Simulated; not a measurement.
# Zn on the Ca site in CaF₂: how the atoms around it move

Zn on the Ca site in CaF₂, a crystal with space group Fm3̄m: neutral, in a supercell of 81 atoms. The atoms were relaxed with PBEsol.

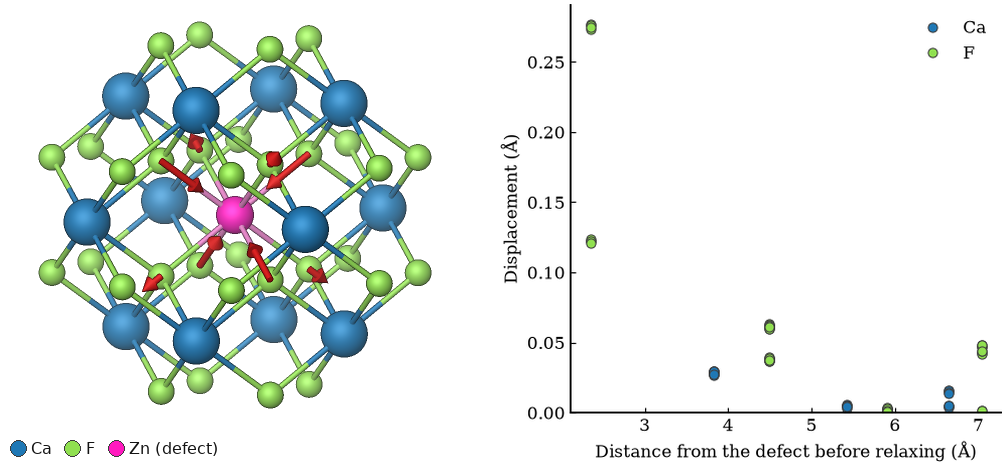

Left: the surroundings of the defect before relaxing, with arrows 5 times as long as the displacements. Right: how far each other atom moves.

The nearest neighbours of the Zn atom are eight F. Some of them move toward it and others away: F from 2.35 Å to 2.07–2.47 Å. The largest displacement of another atom is 0.28 Å; beyond 5.7 Å, half the shortest distance between a defect and its periodic image, no atom moves by more than 0.05 Å.

Run time: 96 s on 8 threads of Arm Neoverse V1, shared host (relaxation of atoms, PBEsol, Ca26ZnF54, 81 atoms, k-mesh 1×1×1, cutoff 420 eV).
